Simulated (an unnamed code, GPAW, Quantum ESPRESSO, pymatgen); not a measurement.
## HfV2: is the PBEsol cell converged?

A determination of HfV2 (Journal of the Less-Common Metals 15 13 1968; from the Crystallography Open Database) has the symmetry Fd-3m by its coordinates and, in the standard setting, a = 7.3980 Å; the temperature isn't stated. Of 2 other database entries left by a screen for date, conditions and known doubts (one for each paper, copies merged, outliers from papers on other subjects dropped), 2 agree within 0.3 % on the edges; their volumes differ by -0.5 to +0.6 %. The runs start from another database entry of the same phase, one of these (a = 7.3870 Å). The calculations give a static lattice, without the thermal and zero-point expansion that the measured cell holds, so a cell somewhat smaller than measured can be the better one. Before PBEsol is judged against this, how far do numerical settings and the program move its result?

Main program and level: unnamed code; plane-wave DFT, scalar-relativistic, without spin-orbit coupling; levels PBEsol, program as each step says.

## 1. The starting structure

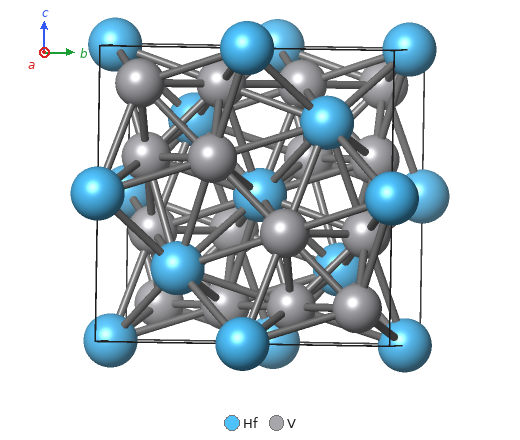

Start, viewed slightly off an axis; hafnium blue, vanadium grey. This picture shows the conventional cell, with its axes. Some periodic images of atoms are drawn too.

## 2. PBEsol, the base run

The work starts with PBEsol at the base settings of this series. The cutoff is 420 eV.

input.yaml

```yaml
crystal:
  lattice:
    - [0.0, 3.6935, 3.6935]
    - [3.6935, 0.0, 3.6935]
    - [3.6935, 3.6935, 0.0]
  atoms:
    - { symbol: Hf, position: [0.0, 0.0, 0.0] }
    - { symbol: Hf, position: [0.25, 0.25, 0.25] }
    - { symbol: V, position: [0.625, 0.625, 0.625], spin: 2.0 }
    - { symbol: V, position: [0.125, 0.625, 0.625], spin: 2.0 }
    - { symbol: V, position: [0.625, 0.625, 0.125], spin: 2.0 }
    - { symbol: V, position: [0.625, 0.125, 0.625], spin: 2.0 }
magnetization:
  spin_polarized: true
kpoints:
  mp_grid: { grid: [8, 8, 8] }
scf:
  occupations: { method: fermi_dirac, width: 0.05 }
hamiltonian:
  xc: pbesol
  pseudopotentials: { kind: paw, paw: { folder: soft_1 }, xc_functional: pbe }
relax:
  f_tol: 0.01
  max_steps: 60
  cell: { stress_tol: 0.02 }
output:
  forces: true
  stress: true
  write_density: true
  write_potential: true
  elf: true
  volumetric_format: npy
```

Started as:

```bash
dft run input.yaml --threads 4 --pin off --max-ram 10240MiB --backend cpu --events-out ev --progress --plain --runs-dir out
```

Numbers of over 12 decimals in the logs are rounded to 6 here.

Output:

```text
Engine: dft, aarch64-unknown-linux-gnu
Pseudopotentials: kind: paw
Pseudopotential: Hf, paw, valence charge 26, recommended cutoff 420 eV (normal), soft_1/Hf.paw
Pseudopotential: V, paw, valence charge 13, recommended cutoff 420 eV (normal), soft_1/V.paw
Functional definition: PBEsol
  exchange = pbesol_x
  correlation = pbesol_c
Crystal: 6 atoms, lattice volume = 100.773 Å³
Basis set: ecut = 420 eV, 1989 PW (Γ), exchange–correlation on 72×72×72 points (8 copies of the dense FFT grid, shifted against one another)
Bands: 68, of which v1, the nominal top of the filled ones, is band 52 counted from 1 (51 counted from 0)
Symmetry: 48 space group operations
Space group: Fd-3m (ITA 227), of the structure as read, at distance tolerance 4.7e-5 Å
Magnetic group: BNS 227.128 (UNI 1630), of the structure as read, at distance tolerance 4.7e-5 Å
k-points: 29 of 512
Non-local potential: Hf, projectors of the file, l = 0: 3, l = 1: 2, l = 2: 2, l = 3: 3
Non-local potential: V, projectors of the file, l = 0: 3, l = 1: 2, l = 2: 3, l = 3: 1
PAW form: soft (Blöchl's): semilocal exchange-correlation on the pseudo side does not see the compensation charge
PAW frozen core: Hf, regenerated for the run's functional, and the local potential with it (the file was generated under x = pbe(κ = 0.804, μ = 0.219515), c = pbe(β = 0.066725))
PAW frozen core: V, regenerated for the run's functional, and the local potential with it (the file was generated under x = pbe(κ = 0.804, μ = 0.219515), c = pbe(β = 0.066725))
PAW one-centre angular grid: Hf, 590 points (default); XC on 64 Gauss nodes
PAW one-centre angular grid: V, 590 points (default); XC on 64 Gauss nodes
Initial density: superposition of atomic densities (chi_scale 0.1, normalization cell)
Starting moments: Σ|m| = 8 μB on 4 of 6 sites
Initial wavefunctions: pseudopotential atomic-orbital guess
Functional: x = pbesol(κ = 0.804, μ = 0.123457), c = pbesol(β = 0.046)
SCF iter   1: F=—  HF=-42738.206846 eV  |F-HF|=—  |Δ(HF+E_count)|=         —  Δρ=7.11e-2 (↑7.11e-2 ↓3.20e-2)  dr2=4.50e0  dr2_m=1.90e0  M=4.968 μB ∫|m|=5.616 μB  β_m=0.30  ethr=3.10e-3  ⟨swp⟩=4.1  Hψ=11330  notcnv=0
Mixer restart at iter 1: flushing history
preconditioner: auto → Kerker (q_TF=auto, 2.743 Å⁻¹)  [metal: Δε(μ)=0.009 eV  Ē_g=12.400 eV  σ=0.050 eV  W_gap=0.05  n_scr=26 (ndim 8)  ℏωp=30.5 eV  f_vac=0.000  D(μ)=9.64/eV (n_scr^D=112)]
spin=Collinear: Kerker preconditioning applied to the charge; magnetization (m = ρ↑ − ρ↓) channel mixes plain (no charge-response kernel on spin).
SCF iter   2: F=—  HF=-42737.013075 eV  |F-HF|=—  |Δ(HF+E_count)|=    1.19e0  Δρ=4.48e-2 (↑4.48e-2 ↓3.05e-2)  dr2=2.57e0  dr2_m=1.02e0  M=4.865 μB ∫|m|=5.439 μB  β_m=0.58  ethr=3.10e-3  ⟨swp⟩=2.3  Hψ=5892  notcnv=0  defer=282
SCF iter   3: F=—  HF=-42737.873408 eV  |F-HF|=—  |Δ(HF+E_count)|=   8.60e-1  Δρ=2.07e-2 (↑1.48e-2 ↓2.07e-2)  dr2=1.15e0  dr2_m=2.23e-1  M=4.281 μB ∫|m|=4.643 μB  β_m=0.79  ethr=2.47e-3  ⟨swp⟩=2.0  Hψ=5402  notcnv=0  defer=282
SCF iter   4: F=—  HF=-42738.173531 eV  |F-HF|=—  |Δ(HF+E_count)|=   3.00e-1  Δρ=1.43e-2 (↑1.43e-2 ↓9.27e-3)  dr2=2.70e-1  dr2_m=7.16e-2  M=3.161 μB ∫|m|=3.396 μB  β_m=0.71  ethr=1.11e-3  ⟨swp⟩=2.8  Hψ=8124  notcnv=0  defer=275
SCF iter   5: F=—  HF=-42738.433295 eV  |F-HF|=—  |Δ(HF+E_count)|=         —  Δρ=2.02e-2 (↑1.74e-2 ↓2.02e-2)  dr2=3.27e-2  dr2_m=3.15e-1  M=2.098 μB ∫|m|=2.126 μB  β_m=1.00  ethr=2.60e-4  ⟨swp⟩=2.4  Hψ=7671  notcnv=0  defer=253
Mixer restart at iter 5: flushing history
SCF iter   6: F=—  HF=-42738.430436 eV  |F-HF|=—  |Δ(HF+E_count)|=   2.86e-3  Δρ=9.34e-3 (↑9.34e-3 ↓3.65e-3)  dr2=2.20e-1  dr2_m=1.89e-2  M=1.766 μB ∫|m|=1.766 μB  β_m=0.71  ethr=4.81e-5  ⟨swp⟩=2.8  Hψ=7744  notcnv=0  defer=253
SCF iter   7: F=—  HF=-42738.450361 eV  |F-HF|=—  |Δ(HF+E_count)|=   1.99e-2  Δρ=4.72e-3 (↑2.82e-3 ↓4.72e-3)  dr2=1.80e-2  dr2_m=7.14e-3  M=1.661 μB ∫|m|=1.661 μB  β_m=0.59  ethr=4.81e-5  ⟨swp⟩=3.0  Hψ=9636  notcnv=0  defer=275
SCF iter   8: F=—  HF=-42738.414882 eV  |F-HF|=—  |Δ(HF+E_count)|=   3.55e-2  Δρ=3.08e-3 (↑3.08e-3 ↓2.35e-3)  dr2=6.77e-3  dr2_m=6.38e-3  M=1.599 μB ∫|m|=1.599 μB  β_m=0.76  ethr=1.73e-5  ⟨swp⟩=3.0  Hψ=8405  notcnv=0  defer=279
SCF iter   9: F=—  HF=-42738.416308 eV  |F-HF|=—  |Δ(HF+E_count)|=   1.43e-3  Δρ=1.79e-3 (↑1.79e-3 ↓1.70e-3)  dr2=7.01e-4  dr2_m=2.66e-3  M=1.395 μB ∫|m|=1.395 μB  β_m=0.88  ethr=6.51e-6  ⟨swp⟩=2.0  Hψ=7395  notcnv=0  defer=281
SCF iter  10: F=—  HF=-42738.416601 eV  |F-HF|=—  |Δ(HF+E_count)|=   2.93e-4  Δρ=1.49e-3 (↑7.73e-4 ↓1.49e-3)  dr2=1.43e-3  dr2_m=1.12e-3  M=1.262 μB ∫|m|=1.262 μB  β_m=0.83  ethr=6.74e-7  ⟨swp⟩=2.0  Hψ=7092  notcnv=0  defer=279
SCF iter  11: F=—  HF=-42738.416706 eV  |F-HF|=—  |Δ(HF+E_count)|=   1.05e-4  Δρ=9.86e-4 (↑9.86e-4 ↓6.51e-4)  dr2=3.96e-3  dr2_m=1.09e-4  M=0.996 μB ∫|m|=0.996 μB  β_m=0.97  ethr=6.74e-7  ⟨swp⟩=2.1  Hψ=7314  notcnv=0  defer=281
SCF iter  12: F=—  HF=-42738.417226 eV  |F-HF|=—  |Δ(HF+E_count)|=   5.21e-4  Δρ=4.42e-4 (↑4.42e-4 ↓2.62e-4)  dr2=1.72e-4  dr2_m=9.68e-5  M=0.961 μB ∫|m|=0.961 μB  β_m=0.98  ethr=6.74e-7  ⟨swp⟩=2.0  Hψ=6451  notcnv=0  defer=281
[...]
SCF 1 converged in 25 iterations: F = -42738.417881 eV  dr2 = 2.90e-11
  greatest PAW one-centre occupation: 1.000 electrons in one spin orbital (limit 2), on the V atom at site 5 (counted from 0), in its partial waves of l = 0
relax step   1: F+E_penalty+E_count = -42738.41788091 eV  Δ(F+E_penalty+E_count) = +0.000e0 eV  max|allowed force component| = 9.637e-19 eV/Å  Δτ_max = 0.0000 Å  P = -9.338 GPa  Ω = 100.773 Å³  (25 SCF iters, dr2 threshold 1.00e-7 eV, accepted)
[...]
relax step   2: F+E_penalty+E_count = -42738.53807836 eV  Δ(F+E_penalty+E_count) = -1.202e-1 eV  max|allowed force component| = 5.089e-17 eV/Å  Δτ_max = 0.0000 Å  P = +7.515 GPa  Ω = 90.002 Å³  energy of the carried Pulay correction = +6.721e-3 eV  (14 SCF iters, dr2 threshold 6.00e-7 eV, accepted)
[...]
relax step   3: F+E_penalty+E_count = -42738.62667276 eV  Δ(F+E_penalty+E_count) = -8.859e-2 eV  max|allowed force component| = 3.921e-17 eV/Å  Δτ_max = 0.0000 Å  P = -0.684 GPa  Ω = 94.506 Å³  energy of the carried Pulay correction = +3.820e-3 eV  (12 SCF iters, dr2 threshold 6.00e-7 eV, accepted)
[...]
relax step   4: F+E_penalty+E_count = -42738.62782916 eV  Δ(F+E_penalty+E_count) = -1.156e-3 eV  max|allowed force component| = 3.821e-17 eV/Å  Δτ_max = 0.0000 Å  P = -0.011 GPa  Ω = 94.094 Å³  energy of the carried Pulay correction = +4.080e-3 eV  (10 SCF iters, dr2 threshold 6.00e-7 eV, accepted)
[...]
relax step   5: F+E_penalty+E_count = -42738.62410024 eV  Δ(F+E_penalty+E_count) = +3.729e-3 eV  max|allowed force component| = 3.643e-17 eV/Å  Δτ_max = 0.0000 Å  P = -0.024 GPa  Ω = 94.094 Å³  stress off target by 2.40e-2 GPa  SCF on the basis re-selected at this cell (its energy is not comparable with the rows above)  (13 SCF iters)
[...]
relax step   6: F+E_penalty+E_count = -42738.62411123 eV  Δ(F+E_penalty+E_count) = -1.099e-5 eV  max|allowed force component| = 2.043e-17 eV/Å  Δτ_max = 0.0000 Å  P = +0.000 GPa  Ω = 94.080 Å³  energy of the carried Pulay correction = +9.893e-6 eV  (9 SCF iters, dr2 threshold 1.44e-9 eV, accepted)
[...]
relax step   7: F+E_penalty+E_count = -42738.62411123 eV  Δ(F+E_penalty+E_count) = -6.548e-10 eV  max|allowed force component| = 1.935e-17 eV/Å  Δτ_max = 0.0000 Å  P = +0.000 GPa  Ω = 94.080 Å³  stress off target by 3.35e-5 GPa  SCF on the basis re-selected at this cell (its energy is not comparable with the rows above)  (4 SCF iters)
basis re-selected at this cell: Δ(F+E_penalty+E_count) = -6.548e-10 eV, ΔP = -0.000 GPa vs the last step (what re-selecting the basis moved, of the pressure what is left beyond the Pulay correction that the steps carried, after the strain that the cell walked since its last selection, with what the two solves' SCF thresholds leave and, on support functions, any second-order correction that the steps lacked; it is no  [...]
SCF converged after 4 iterations
Magnetization: 0.0000 μB (52.0000 up, 52.0000 down)
Absolute magnetization: 0.0000 μB (∫|ρ↑−ρ↓|, with the PAW one-centre terms)
Spin contamination: 0.0000 ħ² per cell (⟨S²⟩ above its minimum at these occupations)
Per-site moments (μB) at R_I (Å): [(4.047139495718886e-7, 1.234664), (4.047139494049815e-7, 1.234664), (4.955989729097096e-7, 1.052925), (4.955989727749114e-7, 1.052925), (4.955989727509814e-7, 1.052925), (4.955989733028575e-7, 1.052925)]
Free energy (F): -42738.624111 eV
Harris-Foulkes:  -42738.624111 eV  (|F-HF|=0.00e0)
Internal energy: -42738.517436 eV  (E = F + TS)
E sigma→0 (E₀):  -42738.570774 eV
Entropy (-TS):   -0.106675 eV (-17.779 meV/atom)
Fermi energy:    17.677205 eV
--- Per-component energies (eV) ---
  E_band       = -492.361403
  E_kinetic    = 2008.073878
  E_local      = -16397.555693  (includes V_loc(G=0)·N_el)
  E_nonlocal   = 466.205243
  E_hartree    = 7747.860765
  E_xc         = -988.600038
  E_vxc        = -1092.951087  (∫ρ·V_xc dr)
  E_paw        = -19548.575181  (= ΣΔE_a)
  E_vpaw       = -971.859580  (= ΣTr[D̂ρ^β])
  E_aug_tail   = 0.004321  (compensation charges beyond the density's cutoff)
  E_ewald      = -16029.031560
  E_core_change = 3.100830  (= ΣΔE_core)
  E_smearing   = -0.106675  (= −TS)
  E_closure    = -0.000000  (closes the sum)
  Σ components = -42738.624111   (vs F -42738.624111, Δ=0.00e0)
--- Forces (eV/Å), atoms counted from 1 ---
  atom   1  Hf    -0.00000000     0.00000000     0.00000000
  atom   2  Hf     0.00000000    -0.00000000    -0.00000000
  atom   3  V      0.00000000    -0.00000000     0.00000000
  atom   4  V      0.00000000    -0.00000000    -0.00000000
  atom   5  V      0.00000000    -0.00000000     0.00000000
  atom   6  V      0.00000000    -0.00000000    -0.00000000
  max |Σ_I F_I| component: 2.31e-18 eV/Å
--- Stress (GPa, compression-positive) ---
        0.000034       0.000000       0.000000
        0.000000       0.000034       0.000000
        0.000000       0.000000       0.000034
  P = ⅓ Tr σ = 0.0000 GPa (0.000 kbar)
--- Band table (eV; the first three rows and the last of 58) ---
  k-point 0 ↑: bands = [... 48 lower, 17.3222, 17.3222, 18.1813, 18.1813, 18.1813, 19.3891, 19.3891, 19.3891, ... 12 higher]
  k-point 1 ↑: bands = [... 48 lower, 17.4058, 17.4058, 17.9715, 18.0787, 18.0787, 19.3718, 19.4103, 19.4103, ... 12 higher]
  k-point 2 ↑: bands = [... 48 lower, 17.4788, 17.4788, 17.5344, 17.9235, 17.9235, 19.0108, 19.4588, 19.4588, ... 12 higher]
  k-point 28 ↓: bands = [... 48 lower, 17.0360, 17.0360, 17.6874, 17.6874, 17.8606, 17.8606, 18.3155, 18.3155, ... 12 higher]
--- Relaxed structure (5 steps of the walk, 5 accepted, 2 SCFs on fresh bases) ---
  F+E_penalty+E_count = -42738.62411123 eV   max|allowed force component| = 1.935e-17 eV/Å   (the final SCF, on the basis selected at the relaxed cell)
  cell:  # Å, volume = 94.0796 Å³
    - [0, 3.609844, 3.609844]
    - [3.609844, 0, 3.609844]
    - [3.609844, 3.609844, 0]
  atoms:
    - { symbol: Hf, position: [0, 0, 0] }
    - { symbol: Hf, position: [0.25, 0.25, 0.25] }
    - { symbol: V, position: [0.625, 0.625, 0.625] }
    - { symbol: V, position: [0.125, 0.625, 0.625] }
    - { symbol: V, position: [0.625, 0.625, 0.125] }
    - { symbol: V, position: [0.625, 0.125, 0.625] }
```

The job ended after 83 s (4 threads of Arm Neoverse V1, shared host; peak memory 0.7 GiB).

The PAW files were generated with PBE; the program regenerates their frozen core and local potential for this functional.

Relaxation path:

```
step  energy less that of the first step (eV)  largest force component (eV/Å)  pressure (GPa)  volume (Å³)
   1                                   0.0000                          0.0000           -9.34       100.77
   2                                  -0.1202                          0.0000            7.51        90.00
   3                                  -0.2088                          0.0000           -0.68        94.51
   4                                  -0.2099                          0.0000           -0.01        94.09
  5*                                  -0.2062                          0.0000           -0.02        94.09
   6                                  -0.2062                          0.0000            0.00        94.08
  7*                                  -0.2062                          0.0000            0.00        94.08
```

Relaxation steps marked * repeat the geometry before them on a plane-wave basis chosen anew for their cell, so energy and pressure can jump there.

Forces are held to the 48 operations that the run works with; a distortion that breaks them can't arise in this run.

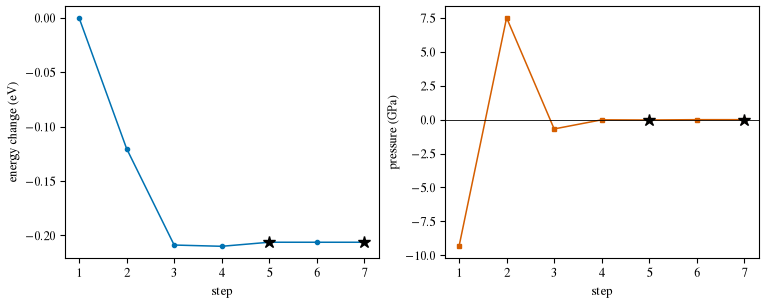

Energy and pressure along the relaxation. Stars mark steps on a basis chosen anew.

```
conventional cell, symmetrised  before  after  change
                         a (Å)   7.387  7.220  -2.3 %
                         b (Å)   7.387  7.220  -2.3 %
                         c (Å)   7.387  7.220  -2.3 %
              volume (Å³/atom)   16.80  15.68  -6.6 %
```

The relaxed structure:

```xyz
6
Lattice="0.0000 3.6098 3.6098 3.6098 0.0000 3.6098 3.6098 3.6098 0.0000" Properties=species:S:1:pos:R:3 pbc="T T T"
Hf    0.0000    0.0000    0.0000
Hf    1.8049    1.8049    1.8049
V     4.5123    4.5123    4.5123
V     4.5123    2.7074    2.7074
V     2.7074    2.7074    4.5123
V     2.7074    4.5123    2.7074
```

Conventional cell: a = 7.2197 Å (-2.41 %); volume 15.680 Å³ an atom; the starting moments died out.

PBEsol: volume error -7.1 %.

## 3. PBEsol, k-mesh 6×6×6

This run takes the base input with another k-mesh, to see whether the cell has converged in Brillouin-zone sampling.

input.yaml, as its differences from that of step 2:

```diff
@@ -15,3 +15,3 @@
 kpoints:
-  mp_grid: { grid: [8, 8, 8] }
+  mp_grid: { grid: [6, 6, 6] }
 scf:
@@ -28,5 +28 @@
   stress: true
-  write_density: true
-  write_potential: true
-  elf: true
-  volumetric_format: npy
```

Output:

```text
[...]
Crystal: 6 atoms, lattice volume = 100.773 Å³
Basis set: ecut = 420 eV, 1989 PW (Γ), exchange–correlation on 72×72×72 points (8 copies of the dense FFT grid, shifted against one another)
Bands: 68, of which v1, the nominal top of the filled ones, is band 52 counted from 1 (51 counted from 0)
Symmetry: 48 space group operations
[...]
- [0, 3.610681, 3.610681]
    - [3.610681, 0, 3.610681]
    - [3.610681, 3.610681, 0]
  atoms:
    - { symbol: Hf, position: [0, 0, 0] }
    - { symbol: Hf, position: [0.250000, 0.250000, 0.250000] }
    - { symbol: V, position: [0.625000, 0.625000, 0.625000] }
    - { symbol: V, position: [0.125000, 0.625000, 0.625000] }
    - { symbol: V, position: [0.625000, 0.625000, 0.125000] }
    - { symbol: V, position: [0.625000, 0.125000, 0.625000] }
[key lines of the parts left out:]
SCF converged after 11 iterations
Magnetization: 0.0000 μB (52.0000 up, 52.0000 down)
Free energy (F): -42738.615925 eV
Fermi energy:    17.661774 eV
P = ⅓ Tr σ = -0.0117 GPa (-0.117 kbar)
```

The job ended after 37 s (4 threads; peak memory 0.6 GiB).

Conventional cell: a = 7.2214 Å (-2.39 %); volume 15.691 Å³ an atom; the starting moments died out.

PBEsol, k-mesh 6×6×6: volume error -7.0 %, against -7.1 % for PBEsol; the edges move by 0.02 % at most.

## 4. PBEsol, cutoff 600 eV

This run takes the base input with another plane-wave cutoff. Stress converges more slowly with the basis than energy does, so cells feel a low cutoff first.

input.yaml, as its differences from that of step 3:

```diff
@@ -15,3 +15,3 @@
 kpoints:
-  mp_grid: { grid: [6, 6, 6] }
+  mp_grid: { grid: [8, 8, 8] }
 scf:
@@ -28 +28,3 @@
   stress: true
+basis:
+  ecutwfc: 600
```

Output:

```text
[...]
Crystal: 6 atoms, lattice volume = 100.773 Å³
Basis set: ecut = 600 eV, 3383 PW (Γ), exchange–correlation on 90×90×90 points (8 copies of the dense FFT grid, shifted against one another)
Bands: 68, of which v1, the nominal top of the filled ones, is band 52 counted from 1 (51 counted from 0)
Symmetry: 48 space group operations
[...]
cell:  # Å, volume = 94.0684 Å³
    - [0, 3.609701, 3.609701]
    - [3.609701, 0, 3.609701]
    - [3.609701, 3.609701, 0]
  atoms:
    - { symbol: Hf, position: [0, 0, 0] }
    - { symbol: Hf, position: [0.250000, 0.250000, 0.250000] }
    - { symbol: V, position: [0.625, 0.625, 0.625] }
    - { symbol: V, position: [0.125, 0.625, 0.625] }
    - { symbol: V, position: [0.625, 0.625, 0.125] }
    - { symbol: V, position: [0.625, 0.125, 0.625] }
[key lines of the parts left out:]
SCF converged after 11 iterations
Magnetization: 0.0000 μB (52.0000 up, 52.0000 down)
Free energy (F): -42738.636856 eV
Fermi energy:    17.678179 eV
P = ⅓ Tr σ = -0.0110 GPa (-0.110 kbar)
```

Run time: 96 s. Hardware: 4 threads; peak memory 0.95 GiB.

Conventional cell: a = 7.2194 Å (-2.41 %); volume 15.678 Å³ an atom; the starting moments died out.

PBEsol, cutoff 600 eV: volume error -7.1 %, against -7.1 % for PBEsol; the edges move by 0.00 % at most.

## 5. PBEsol, k-mesh 10×10×10

This run takes the base input with another k-mesh, to see whether the cell has converged in Brillouin-zone sampling.

input.yaml, as its differences from that of step 4:

```diff
@@ -15,3 +15,3 @@
 kpoints:
-  mp_grid: { grid: [8, 8, 8] }
+  mp_grid: { grid: [10, 10, 10] }
 scf:
@@ -28,3 +28 @@
   stress: true
-basis:
-  ecutwfc: 600
```

Output:

```text
[...]
Crystal: 6 atoms, lattice volume = 100.773 Å³
Basis set: ecut = 420 eV, 1989 PW (Γ), exchange–correlation on 72×72×72 points (8 copies of the dense FFT grid, shifted against one another)
Bands: 68, of which v1, the nominal top of the filled ones, is band 52 counted from 1 (51 counted from 0)
Symmetry: 48 space group operations
[...]
- [0, 3.609915, 3.609915]
    - [3.609915, 0, 3.609915]
    - [3.609915, 3.609915, 0]
  atoms:
    - { symbol: Hf, position: [0, 0, 0] }
    - { symbol: Hf, position: [0.25, 0.25, 0.25] }
    - { symbol: V, position: [0.625000, 0.625000, 0.625000] }
    - { symbol: V, position: [0.125000, 0.625000, 0.625000] }
    - { symbol: V, position: [0.625000, 0.625000, 0.125000] }
    - { symbol: V, position: [0.625000, 0.125000, 0.625000] }
[key lines of the parts left out:]
SCF converged after 11 iterations
Magnetization: 0.0000 μB (52.0000 up, 52.0000 down)
Free energy (F): -42738.624130 eV
Fermi energy:    17.677787 eV
P = ⅓ Tr σ = -0.0124 GPa (-0.124 kbar)
```

It took 1.8 min on 4 threads; peak memory 0.82 GiB.

Conventional cell: a = 7.2198 Å (-2.41 %); volume 15.681 Å³ an atom; the starting moments died out.

PBEsol, k-mesh 10×10×10: volume error -7.1 %, against -7.1 % for PBEsol; the edges move by 0.00 % at most.

(Continued in part 2 of 2.)

[Logs are printed without paths, hosts, clocks, repeated set-up lines and the standing remarks that a program may print on its own settings, such as how far it seeks lower states.]

[Hosts, paths, dates, database ids (printed as entryN), source tags and the programs' standing remarks are cut or masked in the printed files.]

[Quantum ESPRESSO's closing line is left out.]

[This study's Quantum ESPRESSO runs used version 7.5.]
